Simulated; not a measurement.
# In2O3 (R-3c): V_O, q = 0

One charge state (0) of a vacancy in In2O3 (R-3c), run in a cell of 80 host atoms with 1 O taken out.

Calculated with an electronic-structure code; plane-wave PAW DFT, r2SCAN and PBEsol; relaxation and single points of a defect supercell.

### Step 1. The structure

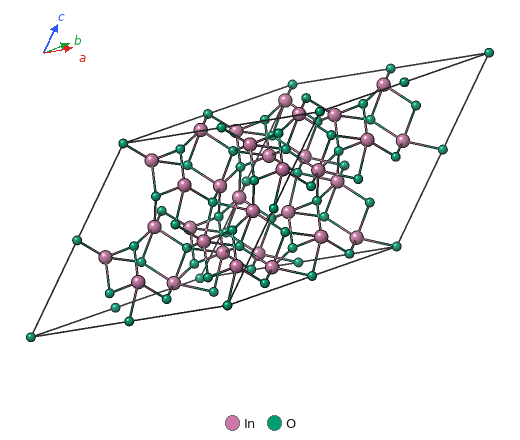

The starting structure, seen from a free direction (indium pink, oxygen teal). Bonds to atoms that aren't drawn are left out. Some periodic images of atoms are drawn too.

The cell holds 79 atoms: 32 In and 47 O. Its edges and angles: a = 11.607 Å, b = 11.607 Å, c = 11.607 Å, α = 56.7°, β = 56.7°, γ = 56.7°. It derives from In2O3 (space group R-3c). Nearest the centre at fractional (0.523, 0.375, 0.727): In73 at 2.13 Å, In53 at 2.13 Å, In12 at 2.26 Å, In11 at 2.26 Å, O6 at 2.83 Å, O37 at 2.83 Å, O38 at 2.95 Å, O18 at 2.95 Å.

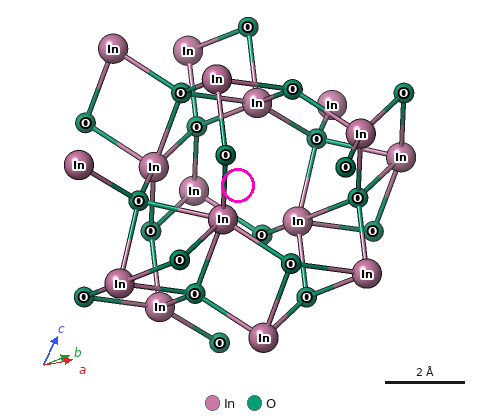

The atoms within 5 Å of the centre. A ring marks the centre wherever it is empty.

Coordinates:

```xyz
79
Lattice="5.5087 3.1804 9.7090 -5.5087 3.1804 9.7090 0.0000 -6.3609 9.7090" Properties=species:S:1:pos:R:3 pbc="T T T"
In    0.0000    0.0000    9.3634
In    0.0000    0.0000   12.4819
In    0.0000    0.0000    5.2001
In    0.0000    0.0000    2.0816
O    -1.9374   -0.1753    6.0681
O     0.8169    1.7655    6.0681
O     1.1205   -1.5902    6.0681
O     1.9374    0.1753    8.4954
O    -1.1205    1.5902    8.4954
O    -0.8169   -1.7655    8.4954
In    0.0000   -3.1804   14.2179
In    0.0000   -3.1804   17.3364
In    0.0000   -3.1804   10.0546
In    0.0000   -3.1804    6.9361
O    -1.9374   -3.3557   10.9226
O     0.8169   -1.4149   10.9226
O     1.1205   -4.7707   10.9226
O     1.9374   -3.0052   13.3499
O    -1.1205   -1.5902   13.3499
O    -0.8169   -4.9460   13.3499
In   -2.7543    1.5902   14.2179
In   -2.7543    1.5902   17.3364
In   -2.7543    1.5902   10.0546
In   -2.7543    1.5902    6.9361
O    -4.6918    1.4149   10.9226
O    -1.9374    3.3557   10.9226
O    -1.6338    0.0000   10.9226
O    -0.8169    1.7655   13.3499
O    -3.8749    3.1804   13.3499
O    -3.5713   -0.1753   13.3499
In   -2.7543   -1.5902   19.0724
In   -2.7543   -1.5902   22.1909
In   -2.7543   -1.5902   14.9091
In   -2.7543   -1.5902   11.7906
O    -4.6918   -1.7655   15.7771
O    -1.9374    0.1753   15.7771
O    -1.6338   -3.1804   15.7771
O    -0.8169   -1.4149   18.2044
O    -3.8749    0.0000   18.2044
O    -3.5713   -3.3557   18.2044
In    2.7543    1.5902   14.2179
In    2.7543    1.5902   17.3364
In    2.7543    1.5902   10.0546
In    2.7543    1.5902    6.9361
O     0.8169    1.4149   10.9226
O     3.5713    3.3557   10.9226
O     3.8749    0.0000   10.9226
O     4.6918    1.7655   13.3499
O     1.6338    3.1804   13.3499
O     1.9374   -0.1753   13.3499
In    2.7543   -1.5902   19.0724
In    2.7543   -1.5902   22.1909
In    2.7543   -1.5902   14.9091
In    2.7543   -1.5902   11.7906
O     3.5713    0.1753   15.7771
O     3.8749   -3.1804   15.7771
O     4.6918   -1.4149   18.2044
O     1.6338    0.0000   18.2044
O     1.9374   -3.3557   18.2044
In    0.0000    3.1804   19.0724
In    0.0000    3.1804   22.1909
In    0.0000    3.1804   14.9091
In    0.0000    3.1804   11.7906
O    -1.9374    3.0052   15.7771
O     0.8169    4.9460   15.7771
O     1.1205    1.5902   15.7771
O     1.9374    3.3557   18.2044
O    -1.1205    4.7707   18.2044
O    -0.8169    1.4149   18.2044
In    0.0000    0.0000   23.9269
In    0.0000    0.0000   27.0454
In    0.0000    0.0000   19.7636
In    0.0000    0.0000   16.6451
O    -1.9374   -0.1753   20.6316
O     0.8169    1.7655   20.6316
O     1.1205   -1.5902   20.6316
O     1.9374    0.1753   23.0589
O    -1.1205    1.5902   23.0589
O    -0.8169   -1.7655   23.0589
```

Screening for the image-charge correction: ε∞ = (5.22, 5.22, 4.98), ε0 = (12.14, 12.14, 15.15), computed on the host (DFPT, PBEsol, on the r2SCAN cell), and a cell off the functional's own equilibrium shifts the ionic part.

The cell's shortest repeat is 11.0 Å.

### Step 2. Relaxing the atoms, r2SCAN

Random displacements of about 0.05 Å break the site symmetry at the start, so that the relaxation can reach a distorted minimum if there is one. Forces are taken at one point at (¼, ¼, ¼).

q0.relax/input.yaml reads:

```yaml
crystal:
  lattice:
    - [2.75434774, 1.59022343, 4.85449674]
    - [-2.75434774, 1.59022343, 4.85449674]
    - [0.0, -3.1804468, 4.85449676]
  atoms:
    - { symbol: In, position: [0.64293421, 0.64293421, 0.64293421] }
    - { symbol: In, position: [0.85706579, 0.85706579, 0.85706579] }
    - { symbol: In, position: [0.35706579, 0.35706579, 0.35706579] }
    - { symbol: In, position: [0.14293421, 0.14293421, 0.14293421] }
    - { symbol: O, position: [0.04658888, 0.75, 0.45341112] }
    - { symbol: O, position: [0.75, 0.45341112, 0.04658888] }
    - { symbol: O, position: [0.45341112, 0.04658888, 0.75] }
    - { symbol: O, position: [0.95341112, 0.25, 0.54658888] }
    - { symbol: O, position: [0.54658888, 0.95341112, 0.25] }
    - { symbol: O, position: [0.25, 0.54658888, 0.95341112] }
  supercell: [2, 2, 2]
  defects: [{ vacancy: 54 }]
basis:
  ecutwfc: 500
  xc_grid: 2
hamiltonian:
  xc: r2scan
  pseudopotentials: { kind: paw, paw: { folder: soft_1 } }
kpoints:
  mp_grid: { grid: [1, 1, 1], shift: [0.25, 0.25, 0.25] }
scf:
  occupations: { method: fixed }
  max_iter: 80
output:
  forces: true
  charged_corrections:
    epsilon: [5.22, 5.22, 4.98]
    static_epsilon: [12.14, 12.14, 15.15]
relax:
  f_tol: 0.02
  max_steps: 80
  random_displacement: { amplitude: 0.05, seed: 4424 }
checkpoint:
  write: "../q0.relax.run"
  compress: false
  write_wavefunctions: true
  write_every: 100000
```

The run is started by

```bash
$ dft run input.yaml --threads 8 --pin off --max-ram 15073MiB --backend cpu --events-out ev --progress --plain --runs-dir out
```

Numbers of over 12 decimals in the logs are rounded to 6 here.

Output:

```text
[... repeated set-up lines and file paths are left out, and long positions are rounded to six places ...]
Engine: dft, aarch64-unknown-linux-gnu
Pseudopotentials: kind: paw
Pseudopotential: In, paw, valence charge 13, recommended cutoff 500 eV (meta_gga), soft_1/In.paw
Pseudopotential: O, paw, valence charge 6, recommended cutoff 500 eV (meta_gga), soft_1/O.paw
Functional definition: r2SCAN
  parameter k0 = 0.174
  parameter k1 = 0.065
  parameter a1 = 4.9479
  exchange = r2scan_x(k0 = k0, k1 = k1, a1 = a1)
  correlation = r2scan_c
Crystal: 79 atoms, lattice volume = 1020.616 Å³
Basis set: ecut = 500 eV, 25859 PW (Γ), exchange–correlation on 180×180×180 points (8 copies of the dense FFT grid, shifted against one another)
Bands: 428, of which v1, the nominal top of the filled ones, is band 349 counted from 1 (348 counted from 0)
Symmetry: 1 space group operations
k-points: 1
Non-local potential: In, projectors of the file, l = 0: 2, l = 1: 2, l = 2: 2, l = 3: 1
Non-local potential: O, projectors of the file, l = 0: 2, l = 1: 2, l = 2: 1
PAW form: soft (Blöchl's): semilocal exchange-correlation on the pseudo side does not see the compensation charge
PAW frozen core: In, regenerated for the run's functional (the file was generated under x = pbe(κ = 0.804, μ = 0.219515), c = pbe(β = 0.066725))
PAW frozen core: O, regenerated for the run's functional (the file was generated under x = pbe(κ = 0.804, μ = 0.219515), c = pbe(β = 0.066725))
PAW one-centre angular grid: In, 590 points (default); XC on 160 Gauss nodes
PAW one-centre angular grid: O, 302 points (default); XC on 160 Gauss nodes
Initial density: superposition of atomic densities (chi_scale 0.1, normalization cell, long waves kept (reshape's long-wave potential 0.30 eV rms))
Initial wavefunctions: pseudopotential atomic-orbital guess
Functional: x = r2scan, c = r2scan; τ floored in thin density (d = 2e-4 eV/Å³)
SCF iter   1: F=—  HF=-206326.920033 eV  |F-HF|=—  |Δ(HF+E_count)|=         —  Δρ=7.21e-2  dr2=3.89e1  dr2_τ=3.58e0  ethr=3.10e-3  ⟨swp⟩=5.0  Hψ=1236  notcnv=0  defer=77
preconditioner: auto → Resta (q_TF=auto, 2.561 Å⁻¹)  ε∞=4.0  [insulator: Δε(μ)=1.566 eV  Ē_g=17.706 eV  n_scr=294 (ndim 8)  ℏωp=30.7 eV  f_vac=0.000  ε∞_Penn≈4.0]
SCF iter   2: F=—  HF=-206322.521457 eV  |F-HF|=—  |Δ(HF+E_count)|=    4.40e0  Δρ=3.75e-2  dr2=9.71e0  dr2_τ=4.59e-1  ethr=3.10e-3  ⟨swp⟩=3.0  Hψ=819  notcnv=0  defer=75
SCF iter   3: F=—  HF=-206322.034083 eV  |F-HF|=—  |Δ(HF+E_count)|=   4.87e-1  Δρ=7.38e-3  dr2=6.93e-1  dr2_τ=6.11e-2  ethr=1.39e-3  ⟨swp⟩=4.0  Hψ=692  notcnv=0  defer=77
SCF iter   4: F=—  HF=-206321.991946 eV  |F-HF|=—  |Δ(HF+E_count)|=   4.21e-2  Δρ=3.43e-3  dr2=8.02e-2  dr2_τ=1.15e-2  ethr=9.92e-5  ⟨swp⟩=2.0  Hψ=816  notcnv=0  defer=77
SCF iter   5: F=—  HF=-206321.998135 eV  |F-HF|=—  |Δ(HF+E_count)|=   6.19e-3  Δρ=9.30e-4  dr2=8.20e-3  dr2_τ=4.55e-4  ethr=1.15e-5  ⟨swp⟩=2.0  Hψ=697  notcnv=0  defer=77
SCF iter   6: F=—  HF=-206322.002013 eV  |F-HF|=—  |Δ(HF+E_count)|=   3.88e-3  Δρ=6.65e-4  dr2=3.81e-3  dr2_τ=4.06e-4  ethr=1.18e-6  ⟨swp⟩=2.0  Hψ=704  notcnv=0  defer=77
SCF iter   7: F=—  HF=-206322.001280 eV  |F-HF|=—  |Δ(HF+E_count)|=   7.33e-4  Δρ=1.11e-4  dr2=1.20e-4  dr2_τ=1.21e-5  ethr=5.46e-7  ⟨swp⟩=2.0  Hψ=700  notcnv=0  defer=77
SCF iter   8: F=—  HF=-206322.001326 eV  |F-HF|=—  |Δ(HF+E_count)|=   4.58e-5  Δρ=3.77e-5  dr2=1.47e-5  dr2_τ=1.07e-6  ethr=1.72e-8  ⟨swp⟩=2.0  Hψ=685  notcnv=0  defer=77
SCF iter   9: F=-206322.001325 eV  HF=-206322.001329 eV  |F-HF|=3.70e-6  |Δ(HF+E_count)|=   2.79e-6  Δρ=2.52e-5  dr2=5.46e-6  dr2_τ=6.04e-7  ethr=1.43e-9  ⟨swp⟩=4.0  Hψ=1265  notcnv=0
SCF 1 converged in 9 iterations: F = -206322.001325 eV  dr2 = 5.46e-6
  greatest PAW one-centre occupation: 0.990 electrons in one spin orbital (limit 2), on the In atom at site 70 (counted from 0), in its partial waves of l = 2
relax step   1: F+E_penalty+E_count = -206322.00132504 eV  Δ(F+E_penalty+E_count) = +0.000e0 eV  max|allowed force component| = 1.352e0 eV/Å  Δτ_max = 0.0000 Å  (9 SCF iters, dr2 threshold 1.00e-5 eV, accepted)
[... the SCF cycles and remarks between the steps are left out from here to the last step ...]
relax step   2: F+E_penalty+E_count = -206323.09730710 eV  Δ(F+E_penalty+E_count) = -1.096e0 eV  max|allowed force component| = 4.910e-1 eV/Å  Δτ_max = 0.1137 Å  (7 SCF iters, dr2 threshold 1.00e-4 eV, accepted)
relax step   3: F+E_penalty+E_count = -206323.37357273 eV  Δ(F+E_penalty+E_count) = -2.763e-1 eV  max|allowed force component| = 7.130e-2 eV/Å  Δτ_max = 0.0657 Å  (7 SCF iters, dr2 threshold 1.51e-5 eV, accepted)
SCF iter   1: F=—  HF=-206323.362256 eV  |F-HF|=—  |Δ(HF+E_count)|=         —  Δρ=1.42e-3  dr2=3.02e-2  dr2_τ=5.69e-2  ethr=1.56e-5  ⟨swp⟩=5.0  Hψ=965  notcnv=0  defer=77
SCF iter   2: F=—  HF=-206323.375617 eV  |F-HF|=—  |Δ(HF+E_count)|=   1.34e-2  Δρ=4.60e-4  dr2=1.19e-3  dr2_τ=1.94e-4  ethr=4.32e-6  ⟨swp⟩=3.0  Hψ=772  notcnv=0  defer=77
SCF iter   3: F=—  HF=-206323.376107 eV  |F-HF|=—  |Δ(HF+E_count)|=   4.90e-4  Δρ=1.98e-4  dr2=2.33e-4  dr2_τ=2.56e-5  ethr=1.71e-7  ⟨swp⟩=2.0  Hψ=655  notcnv=0  defer=77
SCF iter   4: F=—  HF=-206323.376324 eV  |F-HF|=—  |Δ(HF+E_count)|=   2.17e-4  Δρ=8.23e-5  dr2=6.67e-5  dr2_τ=6.41e-6  ethr=3.34e-8  ⟨swp⟩=2.0  Hψ=700  notcnv=0  defer=76
SCF iter   5: F=—  HF=-206323.377857 eV  |F-HF|=—  |Δ(HF+E_count)|=   1.53e-3  Δρ=3.34e-5  dr2=1.19e-5  dr2_τ=1.10e-6  ethr=9.55e-9  ⟨swp⟩=2.0  Hψ=702  notcnv=0  defer=75
SCF iter   6: F=—  HF=-206323.377856 eV  |F-HF|=—  |Δ(HF+E_count)|=   7.49e-7  Δρ=8.93e-6  dr2=7.69e-7  dr2_τ=5.88e-8  ethr=1.71e-9  ⟨swp⟩=2.0  Hψ=700  notcnv=0  defer=75
SCF iter   7: F=—  HF=-206323.377856 eV  |F-HF|=—  |Δ(HF+E_count)|=   6.01e-7  Δρ=7.56e-6  dr2=4.86e-7  dr2_τ=5.13e-8  ethr=1.43e-11  ⟨swp⟩=4.0  Hψ=1432  notcnv=0
SCF iter   8: F=-206323.377856 eV  HF=-206323.377856 eV  |F-HF|=1.41e-8  |Δ(HF+E_count)|=   6.86e-8  Δρ=1.59e-6  dr2=3.20e-8  dr2_τ=1.85e-9  ethr=1.43e-11  ⟨swp⟩=2.0  Hψ=1481  notcnv=0
SCF 4 converged in 8 iterations: F = -206323.377856 eV  dr2 = 3.20e-8
relax step   4: F+E_penalty+E_count = -206323.37785641 eV  Δ(F+E_penalty+E_count) = -4.284e-3 eV  max|allowed force component| = 1.851e-2 eV/Å  Δτ_max = 0.0276 Å  (8 SCF iters, accepted)
NSCF: frozen V_eff on 1 k-points
the band table was solved once a step of the walk had ended and its energy, with any forces and stress, was formed, with the checks that follow a solve (1683 applications of the Hamiltonian). They found nothing against the state; [...]
iter 1 solved again at ethr=4.63e-12 eV; its pass at ethr=3.10e-3 eV (dr2=3.23e-8 eV) is discarded
SCF iter   1: F=—  HF=-206323.377856 eV  |F-HF|=—  |Δ(HF+E_count)|=         —  Δρ=1.59e-6  dr2=3.20e-8  dr2_τ=1.85e-9  ethr=4.63e-12  ⟨swp⟩=2.0  Hψ=1537  notcnv=0
SCF iter   2: F=-206323.377856 eV  HF=-206323.377856 eV  |F-HF|=4.66e-10  |Δ(HF+E_count)|=   2.12e-9  Δρ=6.95e-7  dr2=6.33e-9  dr2_τ=4.29e-10  ethr=4.58e-12  ⟨swp⟩=3.0  Hψ=1083  notcnv=0
SCF 5 converged in 2 iterations: F = -206323.377856 eV  dr2 = 6.33e-9
NSCF: frozen V_eff on 1 k-points
the band table was solved once a step of the walk had ended and its energy, with any forces and stress, was formed, with the checks that follow a solve (1188 applications of the Hamiltonian). They found nothing against the state; [...]
SCF converged after 2 iterations
Free energy (F): -206323.377856 eV
Harris-Foulkes:  -206323.377856 eV  (|F-HF|=4.66e-10)
Internal energy: -206323.377856 eV  (E = F + TS)
E sigma→0 (E₀):  -206323.377856 eV
Fermi energy:    9.991611 eV
--- Per-component energies (eV) ---
  E_band       = -273.071414
  E_kinetic    = 15034.326104
  E_local      = -45398.910717  (includes V_loc(G=0)·N_el)
  E_nonlocal   = 13005.372952
  E_hartree    = 17928.747639
  E_xc         = -7496.164864
  E_vxc        = -7751.658430  (∫ρ·V_xc dr)
  E_paw        = -143443.142602  (= ΣΔE_a)
  E_vpaw       = -11519.787081  (= ΣTr[D̂ρ^β])
  E_aug_tail   = 0.009271  (compensation charges beyond the density's cutoff)
  E_vtau       = 500.081807  (kinetic-family band-sum trace: ∫τ·v_τ [+ j·A + Jᵃ·Aᵃ] dr)
  E_ewald      = -55983.011994
  E_core_change = 29.396354  (= ΣΔE_core)
  E_smearing   = -0.000000  (= −TS)
  E_closure    = 0.000000  (closes the sum)
  Σ components = -206323.377856   (vs F -206323.377856, Δ=0.00e0)
--- Forces (eV/Å), atoms counted from 1 ---
  atom   1  In    -0.00161676     0.00214923    -0.00053934
  atom   2  In    -0.00572794     0.00511723    -0.00829989
  [... 3 atoms left out ...]
  atom   6  O      0.00098438     0.00227718     0.00219675
  [... 4 atoms left out ...]
  atom  11  In    -0.00218034    -0.00470819     0.00488188
  atom  12  In     0.00082004    -0.00773112    -0.00430463
  [... 5 atoms left out ...]
  atom  18  O     -0.00016149     0.01197589     0.01057135
  [... 18 atoms left out ...]
  atom  37  O      0.00265979     0.00373196    -0.00249107
  atom  38  O      0.01350253     0.00698008    -0.01279568
  [... 11 atoms left out ...]
  atom  50  O     -0.00002459    -0.00566085     0.00758291
  [... 2 atoms left out ...]
  atom  53  In     0.01426713    -0.01015280    -0.01261101
  [... 4 atoms left out ...]
  atom  58  O     -0.00823593    -0.00086660    -0.00938885
  [... 14 atoms left out ...]
  atom  73  In    -0.01718081     0.00978893     0.01316726
  [... 6 atoms left out ...]
  max |Σ_I F_I| component: 3.60e-4 eV/Å
--- Band table (eV) ---
  k-point 0: bands = ["-10.0208", "-9.7506", "-9.6795", "-9.6580", [... 420 left out ...] "19.3682", "19.5788", "19.7463", "19.7743"]
--- Relaxed structure (4 steps of the walk, 4 accepted, 0 SCFs on fresh bases) ---
  F+E_penalty+E_count = -206323.37785641 eV   max|allowed force component| = 1.851e-2 eV/Å
  atoms:
    - { symbol: In, position: [0.321522, 0.320255, 0.324405] }
    - { symbol: In, position: [0.429165, 0.429397, 0.427345] }
    [... 3 atoms left out ...]
    - { symbol: O, position: [0.378874, 0.230344, 0.014471] }
    [... 4 atoms left out ...]
    - { symbol: In, position: [0.312510, 0.318824, 0.825617] }
    - { symbol: In, position: [0.424479, 0.430965, 0.937484] }
    [... 5 atoms left out ...]
    - { symbol: O, position: [0.476673, 0.128032, 0.773053] }
    [... 18 atoms left out ...]
    - { symbol: O, position: [0.235562, 0.519432, 0.871208] }
    - { symbol: O, position: [0.477002, 0.621794, 0.773430] }
    [... 11 atoms left out ...]
    - { symbol: O, position: [0.624866, 0.274874, 0.477206] }
    [... 2 atoms left out ...]
    - { symbol: In, position: [0.679829, 0.178641, 0.676441] }
    [... 4 atoms left out ...]
    - { symbol: O, position: [0.772896, 0.474822, 0.625258] }
    [... 14 atoms left out ...]
    - { symbol: In, position: [0.573624, 0.570995, 0.570322] }
    [... 6 atoms left out ...]
```

Wall time 1.7 min (8 threads of Arm Neoverse V2, shared host); peak memory 3.7 GiB; 13 min of CPU time.

Relaxation path:

```
step  energy less that of the first step (eV)  largest force component (eV/Å)
   1                                   0.0000                          1.3523
   2                                  -1.0960                          0.4910
   3                                  -1.3722                          0.0713
   4                                  -1.3765                          0.0185
```

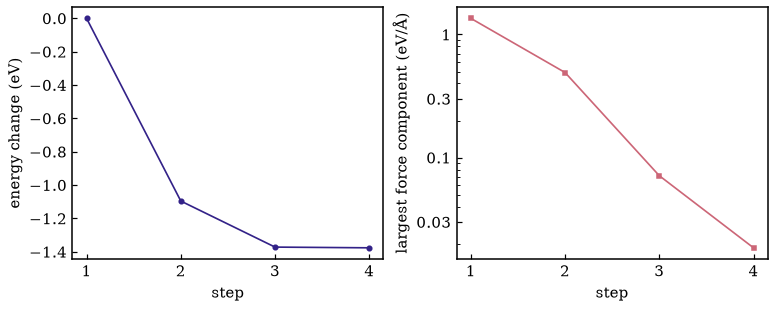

Energy and largest force along the relaxation.

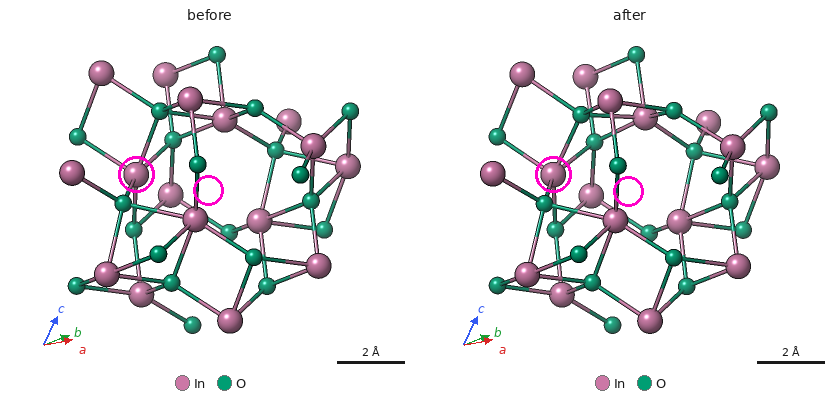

Before and after: the atoms that start within 5 Å of the centre. In11, which moves most, is ringed if it is among them. A ring with no atom in it marks the empty centre.

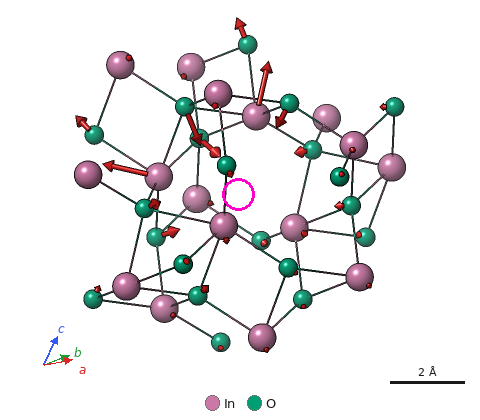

Displacements in the relaxation from the typed sites near the centre, exaggerated, the mean shift taken out; the longest in the cell stands for 0.10 Å. A ring marks the centre wherever it is empty.

The atoms that moved most (Å, from the sites as typed, ahead of the random displacement, the mean shift of all atoms taken out):

```
atom      dx      dy      dz  length
In11  -0.038  -0.066  -0.072   0.105
In12  -0.039  -0.065   0.072   0.104
  O6  -0.002   0.077  -0.012   0.078
 O37   0.067   0.037   0.012   0.077
 O20  -0.031  -0.039  -0.009   0.050
  O9  -0.018  -0.046   0.009   0.050
 O59  -0.009   0.026  -0.040   0.048
 O19   0.026   0.005   0.039   0.047
```

The largest force component ends at 0.0185 eV/Å, within the tolerance of 0.02 eV/Å. The energy fell by 1.38 eV, counted from the randomly displaced start.

Neighbours of the ideal centre at the end:

```
atom  distance (Å)
In73         2.137
In53         2.140
In12         2.359
In11         2.361
 O37         2.749
  O6         2.750
 O38         2.913
 O18         2.914
```

[end of part 1 of 2]

[Logs are printed without paths, hosts, clocks, repeated set-up lines and the standing remarks that a program may print on its own settings, such as how far it seeks lower states.]

[Hosts, paths, dates, database ids (printed as entryN), source tags and the programs' standing remarks are cut or masked in the printed files.]

[A defect's name tells the site on which it was built; relaxed atoms can leave that site.]

[For some hosts the program warned that the k-mesh of the response run may be too coarse for force constants and the static dielectric constant; such warnings are not shown here.]
